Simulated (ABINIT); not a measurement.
## What self-consistency adds to GW gaps

How far do iterated schemes move the gap beyond G0W0, and is the step the same for all crystals?

Gaps and energies not marked as measured are computed: ABINIT 10.8.3, plane waves, norm-conserving files.

The database entry behind the starting cell differs from later determinations by our own check (0.1 to 0.3 % short, probably kX units), so it need not match the best structure at ambient conditions.

## (1) Method

Loops that did not settle are left out of this table. Each loop was run until the gap settled to 0.01 to 0.02 eV. evGW0 updates the levels in G alone, evGW those in G and W, QSGW levels and orbitals. Where a scheme ran at other bands or cutoff, its change from its own G0W0 step is added to the G0W0 column.

One of the inputs, for AlN (F-43m):

```
acell 3*1.0 Angstrom
rprim 
  -0.000000000000 2.183993559600 2.183993559600
  2.183993559600 -0.000000000000 2.183993559600
  2.183993559600 2.183993559600 -0.000000000000
ntypat 2
znucl 13 7
natom 2
typat 1 2
xred 
  0.000000000000 0.000000000000 0.000000000000
  0.750000000000 0.750000000000 0.750000000000
pp_dirpath "pseudos"
pseudos "Al.upf, N.upf"
ecut 36
ngkpt 6 6 6
nshiftk 1
shiftk 0 0 0
kptopt 1
chksymbreak 0
istwfk *1
occopt 1
irdwfk 1
optdriver 4
nband 29
gwcalctyp 0
ecutsigx 36
symsigma 1
nkptgw 2
kptgw 
  0.0000000000 0.0000000000 0.0000000000
  0.5000000000 0.5000000000 0.0000000000
bdgw 
  2 8
  3 6
ecuteps 4.8
irdscr 1
ppmodel 1
indata_prefix "in"
outdata_prefix "out"
tmpdata_prefix "tmp"
```

## (2) The crystals

```tsv
crystal	space group	atoms	Å³/atom	start	mesh	bands	screening cutoff (eV)
AlN (F-43m)	F-43m	2	10.4	PBE	6×6×6	29	130.6
NaF (Villiaumite)	Fm-3m	2	12.3	PBE	4×4×4	121	217.7
RbBr (Pm-3m)	Pm-3m	2	35.1	LDA	4×4×4	54	106.1
WSe2 (P6_3/mmc)	P6_3/mmc	6	20.3	PBE	3×3×1	131	87.1
Na2H6Pt (Fm-3m)	Fm-3m	9	10.6	LDA	2×2×2	60	87.1
BaH2 (P6_3/mmc)	P6_3/mmc	6	17.4	PBEsol	3×3×2	181	136.1
GaS (P6_3/mmc)	P6_3/mmc	8	21.6	PBE	3×3×1	184	108.8
```

## (3) Gaps on the mesh

In eV.

```tsv
crystal	start	G0W0	evGW0	evGW	QSGW
AlN (F-43m)	3.32	4.28	4.48	4.91	5.28
NaF (Villiaumite)	6.39	10.52	-	-	12.64
RbBr (Pm-3m)	3.67	6.12	6.48	7.10	7.14
WSe2 (P6_3/mmc)	1.33	1.88	1.95	2.01	1.81
Na2H6Pt (Fm-3m)	3.34	5.46	5.72	6.11	6.15
BaH2 (P6_3/mmc)	1.47	3.02	3.28	3.63	3.66
GaS (P6_3/mmc)	1.64	2.75	-	-	2.64
```

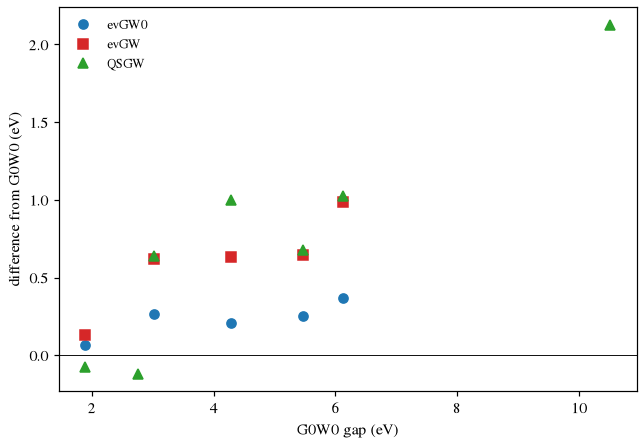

Each treatment against G0W0.

## (4) Differences

```tsv
treatment	crystals	mean change from G0W0 (eV)	least	most	mean change (% of the gap)
evGW0	5	+0.23	+0.07	+0.37	+6
evGW	5	+0.60	+0.13	+0.98	+14
QSGW	7	+0.75	−0.12	+2.13	+12
```

## (5) Summary of results

```json
{"crystals": "7", "nearest to G0W0": "evGW0, +0.23 eV on average", "farthest from G0W0": "QSGW, +0.75 eV on average"}
```

**Reading.** Against G0W0 the mean changes are +0.23 eV (evGW0), +0.60 eV (evGW) and +0.75 eV (QSGW). Updating W usually weakens the screening, since the gap it sees is wider. Relative to its gap, AlN (F-43m) responds most to QSGW: +1.00 eV on 4.28 eV. For evGW0 the change grows with the gap (correlation 0.82). For evGW the change grows with the gap (correlation 0.88). Vertex terms are left out. In the updated screening the q = 0 part is built from Kohn-Sham bands under a rigid shift, the other q from the quasiparticle levels. For BaH2, GaS, Na2H6Pt, RbBr and WSe2: the many-body steps are scalar-relativistic: spin-orbit coupling is not in them. For Na2H6Pt: with d states at the gap, one-shot GW leans hard on its start. For Na2H6Pt: the runs have no spin polarisation. For a closed low-spin shell that is the natural state; where a d or f shell is open it is a constraint, and the gap is then not the crystal's own.

Wall times in the study that this comes from, which may hold more runs than are used here (ABINIT), on shared hosts:

| run | level | formula | atoms | k-mesh | cutoff | bands | screening cutoff | frequencies | hardware | runs | wall time |
| --- | --- | --- | --- | --- | --- | --- | --- | --- | --- | --- | --- |
| SCF | PBE | GaS | 8 | 6×6×2 | 45 Ha | – | – | – | 8 MPI ranks of AMD EPYC 9R45 (Zen 5) | 1 | 2 min |
| bands | PBE | GaS | 8 | – | 45 Ha | – | – | – | 8 MPI ranks of AMD EPYC 9R45 (Zen 5) | 1 | 2.4 min |
| states at fixed density | PBE | GaS | 8 | 3×3×1 | 45 Ha | 202 | – | – | 8 MPI ranks of AMD EPYC 9R45 (Zen 5) | 1 | 2.2 min |
| screening | PBE | GaS | 8 | 3×3×1 | 45 Ha | 184 | 4 Ha | plasmon pole | 8 MPI ranks of AMD EPYC 9R45 (Zen 5) | 1 | 51 s |
| G0W0 self-energy | PBE | GaS | 8 | 3×3×1 | 45 Ha | 184 | 4 Ha | plasmon pole | 8 MPI ranks of AMD EPYC 9R45 (Zen 5) | 1 | 7.6 s |
| QSGW self-energy, one cycle | PBE | GaS | 8 | 3×3×1 | 45 Ha | 184 | 4 Ha | plasmon pole | 8 MPI ranks of AMD EPYC 9R45 (Zen 5) | 5 | 41 to 48 s each |
| screening, one cycle | PBE | GaS | 8 | 3×3×1 | 45 Ha | 184 | 4 Ha | plasmon pole | 8 MPI ranks of AMD EPYC 9R45 (Zen 5) | 8 | 13 to 46 s each |
| SCF | PBEsol | BaH2 | 6 | 6×6×4 | 32 Ha | – | – | – | 8 MPI ranks of Arm Neoverse N1 | 1 | 26 s |
| bands | PBEsol | BaH2 | 6 | – | 32 Ha | – | – | – | 8 MPI ranks of Arm Neoverse N1 | 1 | 38 s |
| states at fixed density | PBEsol | BaH2 | 6 | 3×3×2 | 32 Ha | 313 | – | – | 8 MPI ranks of Arm Neoverse N1 | 1 | 3.1 min |
| screening | PBEsol | BaH2 | 6 | 3×3×2 | 32 Ha | 285 | 6 Ha | plasmon pole | 8 MPI ranks of Arm Neoverse N1 | 1 | 96 s |
| G0W0 self-energy | PBEsol | BaH2 | 6 | 3×3×2 | 32 Ha | 285 | 6 Ha | plasmon pole | 8 MPI ranks of Arm Neoverse N1 | 1 | 46 s |
| evGW0 self-energy, one cycle | PBEsol | BaH2 | 6 | 3×3×2 | 32 Ha | 285 | 6 Ha | plasmon pole | 8 MPI ranks of Arm Neoverse N1 | 4 | 6.5 to 6.7 min each |
| screening, one cycle | PBEsol | BaH2 | 6 | 3×3×2 | 32 Ha | 285 | 6 Ha | plasmon pole | 8 MPI ranks of Arm Neoverse N1 | 6 | 23 to 82 s each |
| evGW self-energy, one cycle | PBEsol | BaH2 | 6 | 3×3×2 | 32 Ha | 285 | 6 Ha | plasmon pole | 8 MPI ranks of Arm Neoverse N1 | 3 | 6.6 min each |
| SCF | PBEsol | BaH2 | 6 | 6×6×4 | 32 Ha | – | – | – | 4 MPI ranks of Arm Neoverse V2 | 1 | 21 s |
| bands | PBEsol | BaH2 | 6 | – | 32 Ha | – | – | – | 4 MPI ranks of Arm Neoverse V2 | 1 | 30 s |
| states at fixed density | PBEsol | BaH2 | 6 | 3×3×2 | 32 Ha | 199 | – | – | 4 MPI ranks of Arm Neoverse V2 | 1 | 69 s |
| screening | PBEsol | BaH2 | 6 | 3×3×2 | 32 Ha | 181 | 5 Ha | plasmon pole | 4 MPI ranks of Arm Neoverse V2 | 1 | 38 s |
| G0W0 self-energy | PBEsol | BaH2 | 6 | 3×3×2 | 32 Ha | 181 | 5 Ha | plasmon pole | 4 MPI ranks of Arm Neoverse V2 | 1 | 17 s |
| QSGW self-energy, one cycle | PBEsol | BaH2 | 6 | 3×3×2 | 32 Ha | 181 | 5 Ha | plasmon pole | 4 MPI ranks of Arm Neoverse V2 | 7 | 2 to 2.1 min each |
| screening, one cycle | PBEsol | BaH2 | 6 | 3×3×2 | 32 Ha | 181 | 5 Ha | plasmon pole | 4 MPI ranks of Arm Neoverse V2 | 12 | 12 to 29 s each |
| SCF | LDA | Na2H6Pt | 9 | 6×6×6 | 38 Ha | – | – | – | 4 MPI ranks of Intel Xeon Platinum 8488C (Sapphire Rapids) | 1 | 42 s |
| bands | LDA | Na2H6Pt | 9 | – | 38 Ha | – | – | – | 4 MPI ranks of Intel Xeon Platinum 8488C (Sapphire Rapids) | 1 | 31 s |
| states at fixed density | LDA | Na2H6Pt | 9 | 2×2×2 | 38 Ha | 92 | – | – | 4 MPI ranks of Intel Xeon Platinum 8488C (Sapphire Rapids) | 1 | 21 s |
| screening | LDA | Na2H6Pt | 9 | 2×2×2 | 38 Ha | 84 | 3.9 Ha | plasmon pole | 4 MPI ranks of Intel Xeon Platinum 8488C (Sapphire Rapids) | 1 | 10 s |
| G0W0 self-energy | LDA | Na2H6Pt | 9 | 2×2×2 | 38 Ha | 84 | 3.9 Ha | plasmon pole | 4 MPI ranks of Intel Xeon Platinum 8488C (Sapphire Rapids) | 1 | 7.2 s |
| evGW0 self-energy, one cycle | LDA | Na2H6Pt | 9 | 2×2×2 | 38 Ha | 84 | 3.9 Ha | plasmon pole | 4 MPI ranks of Intel Xeon Platinum 8488C (Sapphire Rapids) | 4 | 17 s each |
| screening, one cycle | LDA | Na2H6Pt | 9 | 2×2×2 | 38 Ha | 84 | 3.9 Ha | plasmon pole | 4 MPI ranks of Intel Xeon Platinum 8488C (Sapphire Rapids) | 6 | 4.8 to 8.2 s each |
| evGW self-energy, one cycle | LDA | Na2H6Pt | 9 | 2×2×2 | 38 Ha | 84 | 3.9 Ha | plasmon pole | 4 MPI ranks of Intel Xeon Platinum 8488C (Sapphire Rapids) | 3 | 17 s each |
| SCF | LDA | Na2H6Pt | 9 | 6×6×6 | 38 Ha | – | – | – | 4 MPI ranks of AMD EPYC 7571 | 1 | 2.6 min |
| bands | LDA | Na2H6Pt | 9 | – | 38 Ha | – | – | – | 4 MPI ranks of AMD EPYC 7571 | 1 | 89 s |
| states at fixed density | LDA | Na2H6Pt | 9 | 2×2×2 | 38 Ha | 66 | – | – | 4 MPI ranks of AMD EPYC 7571 | 1 | 41 s |
| screening | LDA | Na2H6Pt | 9 | 2×2×2 | 38 Ha | 60 | 3.2 Ha | plasmon pole | 4 MPI ranks of AMD EPYC 7571 | 1 | 21 s |
| G0W0 self-energy | LDA | Na2H6Pt | 9 | 2×2×2 | 38 Ha | 60 | 3.2 Ha | plasmon pole | 4 MPI ranks of AMD EPYC 7571 | 1 | 18 s |
| QSGW self-energy, one cycle | LDA | Na2H6Pt | 9 | 2×2×2 | 38 Ha | 60 | 3.2 Ha | plasmon pole | 4 MPI ranks of AMD EPYC 7571 | 5 | 44 to 69 s each |
| screening, one cycle | LDA | Na2H6Pt | 9 | 2×2×2 | 38 Ha | 60 | 3.2 Ha | plasmon pole | 4 MPI ranks of AMD EPYC 7571 | 8 | 12 to 19 s each |
| SCF | PBE | WSe2 | 6 | 6×6×2 | 58 Ha | – | – | – | 4 MPI ranks of Arm Neoverse V1 | 2 | 5.3 min each |
| states at fixed density | PBE | WSe2 | 6 | 3×3×1 | 58 Ha | 143 to 190 | – | – | 3 MPI ranks of Arm Neoverse V1 | 2 | 2.1 to 3.2 min each |
| screening | PBE | WSe2 | 6 | 3×3×1 | 58 Ha | 131 to 174 | 3.2 Ha to 3.9 Ha | plasmon pole | 4 MPI ranks of Arm Neoverse V1 | 2 | 85 s to 2.2 min each |
| G0W0 self-energy | PBE | WSe2 | 6 | 3×3×1 | 58 Ha | 131 to 174 | 3.2 Ha to 3.9 Ha | plasmon pole | 4 MPI ranks of Arm Neoverse V1 | 2 | 13 to 16 s each |
| QSGW self-energy, one cycle | PBE | WSe2 | 6 | 3×3×1 | 58 Ha | 131 | 3.2 Ha | plasmon pole | 4 MPI ranks of Arm Neoverse V1 | 5 | 79 to 82 s each |
| screening, one cycle | PBE | WSe2 | 6 | 3×3×1 | 58 Ha | 131 to 174 | 3.2 Ha to 3.9 Ha | plasmon pole | 4 MPI ranks of Arm Neoverse V1 | 12 | 20 s to 1.8 min each |
| SCF | PBE | WSe2 | 6 | 6×6×2 | 58 Ha | – | – | – | 4 MPI ranks of Arm Neoverse V2 | 2 | 4.2 to 4.3 min each |
| states at fixed density | PBE | WSe2 | 6 | 3×3×1 | 58 Ha | 143 to 190 | – | – | 3 MPI ranks of Arm Neoverse V2 | 2 | 1.7 to 2.5 min each |
| screening | PBE | WSe2 | 6 | 3×3×1 | 58 Ha | 131 to 174 | 3.2 Ha to 3.9 Ha | plasmon pole | 4 MPI ranks of Arm Neoverse V2 | 2 | 72 s to 1.8 min each |
| G0W0 self-energy | PBE | WSe2 | 6 | 3×3×1 | 58 Ha | 131 to 174 | 3.2 Ha to 3.9 Ha | plasmon pole | 4 MPI ranks of Arm Neoverse V2 | 2 | 10 to 13 s each |
| evGW0 self-energy, one cycle | PBE | WSe2 | 6 | 3×3×1 | 58 Ha | 174 | 3.9 Ha | plasmon pole | 4 MPI ranks of Arm Neoverse V2 | 4 | 66 s each |
| screening, one cycle | PBE | WSe2 | 6 | 3×3×1 | 58 Ha | 131 to 174 | 3.2 Ha to 3.9 Ha | plasmon pole | 4 MPI ranks of Arm Neoverse V2 | 12 | 15 to 90 s each |
| evGW self-energy, one cycle | PBE | WSe2 | 6 | 3×3×1 | 58 Ha | 174 | 3.9 Ha | plasmon pole | 4 MPI ranks of Arm Neoverse V2 | 2 | 66 s each |
| evGW0 self-energy, one cycle | PBE | WSe2 | 6 | 3×3×1 | 58 Ha | 174 | 3.9 Ha | plasmon pole | 4 MPI ranks of Arm Neoverse V1 | 4 | 84 to 86 s each |
| evGW self-energy, one cycle | PBE | WSe2 | 6 | 3×3×1 | 58 Ha | 174 | 3.9 Ha | plasmon pole | 4 MPI ranks of Arm Neoverse V1 | 2 | 84 s each |
| QSGW self-energy, one cycle | PBE | WSe2 | 6 | 3×3×1 | 58 Ha | 131 | 3.2 Ha | plasmon pole | 4 MPI ranks of Arm Neoverse V2 | 5 | 62 to 65 s each |
| SCF | LDA | RbBr | 2 | 6×6×6 | 18 Ha | – | – | – | 4 MPI ranks of Arm Neoverse V1 | 2 | 5.4 to 5.5 s each |
| bands | LDA | RbBr | 2 | – | 18 Ha | – | – | – | 4 MPI ranks of Arm Neoverse V1 | 2 | 7 to 7.1 s each |
| states at fixed density | LDA | RbBr | 2 | 4×4×4 | 18 Ha | 40 to 62 | – | – | 4 MPI ranks of Arm Neoverse V1 | 2 | 6.3 to 16 s each |
| screening | LDA | RbBr | 2 | 4×4×4 | 18 Ha | 36 to 54 | 3.2 Ha to 3.9 Ha | plasmon pole | 4 MPI ranks of Arm Neoverse V1 | 2 | 7.1 to 11 s each |
| G0W0 self-energy | LDA | RbBr | 2 | 4×4×4 | 18 Ha | 36 to 54 | 3.2 Ha to 3.9 Ha | plasmon pole | 4 MPI ranks of Arm Neoverse V1 | 2 | 3.9 to 6 s each |
| QSGW self-energy, one cycle | LDA | RbBr | 2 | 4×4×4 | 18 Ha | 36 | 3.2 Ha | plasmon pole | 4 MPI ranks of Arm Neoverse V1 | 6 | 41 to 43 s each |
| screening, one cycle | LDA | RbBr | 2 | 4×4×4 | 18 Ha | 36 to 54 | 3.2 Ha to 3.9 Ha | plasmon pole | 4 MPI ranks of Arm Neoverse V1 | 20 | 2.8 to 9.8 s each |
| evGW0 self-energy, one cycle | LDA | RbBr | 2 | 4×4×4 | 18 Ha | 54 | 3.9 Ha | plasmon pole | 4 MPI ranks of Arm Neoverse V1 | 3 | 72 to 73 s each |
| evGW self-energy, one cycle | LDA | RbBr | 2 | 4×4×4 | 18 Ha | 54 | 3.9 Ha | plasmon pole | 4 MPI ranks of Arm Neoverse V1 | 5 | 72 to 73 s each |
| SCF | PBE | NaF | 2 | 8×8×8 | 38 Ha | – | – | – | 8 MPI ranks of Intel Xeon 6975P-C (Granite Rapids) | 1 | 5.1 s |
| bands | PBE | NaF | 2 | – | 38 Ha | – | – | – | 8 MPI ranks of Intel Xeon 6975P-C (Granite Rapids) | 1 | 2.9 s |
| states at fixed density | PBE | NaF | 2 | 4×4×4 | 38 Ha | 129 | – | – | 8 MPI ranks of Intel Xeon 6975P-C (Granite Rapids) | 1 | 5 s |
| screening | PBE | NaF | 2 | 4×4×4 | 38 Ha | 121 | 8 Ha | plasmon pole | 8 MPI ranks of Intel Xeon 6975P-C (Granite Rapids) | 1 | 6 s |
| G0W0 self-energy | PBE | NaF | 2 | 4×4×4 | 38 Ha | 121 | 8 Ha | plasmon pole | 8 MPI ranks of Intel Xeon 6975P-C (Granite Rapids) | 1 | 2.7 s |
| QSGW self-energy, one cycle | PBE | NaF | 2 | 4×4×4 | 38 Ha | 121 | 8 Ha | plasmon pole | 8 MPI ranks of Intel Xeon 6975P-C (Granite Rapids) | 5 | 48 s each |
| screening, one cycle | PBE | NaF | 2 | 4×4×4 | 38 Ha | 121 | 8 Ha | plasmon pole | 8 MPI ranks of Intel Xeon 6975P-C (Granite Rapids) | 8 | 2.1 to 6.7 s each |
| SCF | PBE | AlN | 2 | 8×8×8 | 36 Ha | – | – | – | 4 MPI ranks of Intel Xeon Platinum 8375C at 2.90GHz (Ice Lake) | 1 | 4.5 s |
| bands | PBE | AlN | 2 | – | 36 Ha | – | – | – | 4 MPI ranks of Intel Xeon Platinum 8375C at 2.90GHz (Ice Lake) | 1 | 3.8 s |
| states at fixed density | PBE | AlN | 2 | 6×6×6 | 36 Ha | 107 | – | – | 4 MPI ranks of Intel Xeon Platinum 8375C at 2.90GHz (Ice Lake) | 1 | 9.4 s |
| screening | PBE | AlN | 2 | 6×6×6 | 36 Ha | 99 | 8 Ha | plasmon pole | 4 MPI ranks of Intel Xeon Platinum 8375C at 2.90GHz (Ice Lake) | 1 | 40 s |
| G0W0 self-energy | PBE | AlN | 2 | 6×6×6 | 36 Ha | 99 | 8 Ha | plasmon pole | 4 MPI ranks of Intel Xeon Platinum 8375C at 2.90GHz (Ice Lake) | 1 | 9.8 s |
| QSGW self-energy, one cycle | PBE | AlN | 2 | 6×6×6 | 36 Ha | 99 | 8 Ha | plasmon pole | 4 MPI ranks of Intel Xeon Platinum 8375C at 2.90GHz (Ice Lake) | 9 | 9.8 to 13 min each |
| screening, one cycle | PBE | AlN | 2 | 6×6×6 | 36 Ha | 99 | 8 Ha | plasmon pole | 4 MPI ranks of Intel Xeon Platinum 8375C at 2.90GHz (Ice Lake) | 16 | 3 to 40 s each |
| SCF | PBE | AlN | 2 | 8×8×8 | 36 Ha | – | – | – | 4 MPI ranks of Arm Neoverse N1 | 1 | 6.4 s |
| bands | PBE | AlN | 2 | – | 36 Ha | – | – | – | 4 MPI ranks of Arm Neoverse N1 | 1 | 5.4 s |
| states at fixed density | PBE | AlN | 2 | 6×6×6 | 36 Ha | 33 | – | – | 4 MPI ranks of Arm Neoverse N1 | 1 | 6.4 s |
| screening | PBE | AlN | 2 | 6×6×6 | 36 Ha | 29 | 4.8 Ha | plasmon pole | 4 MPI ranks of Arm Neoverse N1 | 1 | 19 s |
| G0W0 self-energy | PBE | AlN | 2 | 6×6×6 | 36 Ha | 29 | 4.8 Ha | plasmon pole | 4 MPI ranks of Arm Neoverse N1 | 1 | 4.4 s |
| evGW0 self-energy, one cycle | PBE | AlN | 2 | 6×6×6 | 36 Ha | 29 | 4.8 Ha | plasmon pole | 4 MPI ranks of Arm Neoverse N1 | 2 | 90 s each |
| screening, one cycle | PBE | AlN | 2 | 6×6×6 | 36 Ha | 29 | 4.8 Ha | plasmon pole | 4 MPI ranks of Arm Neoverse N1 | 6 | 3.5 to 19 s each |
| evGW self-energy, one cycle | PBE | AlN | 2 | 6×6×6 | 36 Ha | 29 | 4.8 Ha | plasmon pole | 4 MPI ranks of Arm Neoverse N1 | 3 | 89 s each |

Each time is that of one step. Some steps read the files of earlier runs, which need not all be listed here.

[Logs are printed without paths, hosts, clocks, repeated set-up lines and the standing remarks that a program may print on its own settings, such as how far it seeks lower states.]

[Left out beforehand: crystals with runaway screening, known faults of the files or negative or very small gaps, and measured values struck by readers.]

[Hosts, paths, dates, database ids (printed as entryN), source tags and the programs' standing remarks are cut or masked in the printed files.]
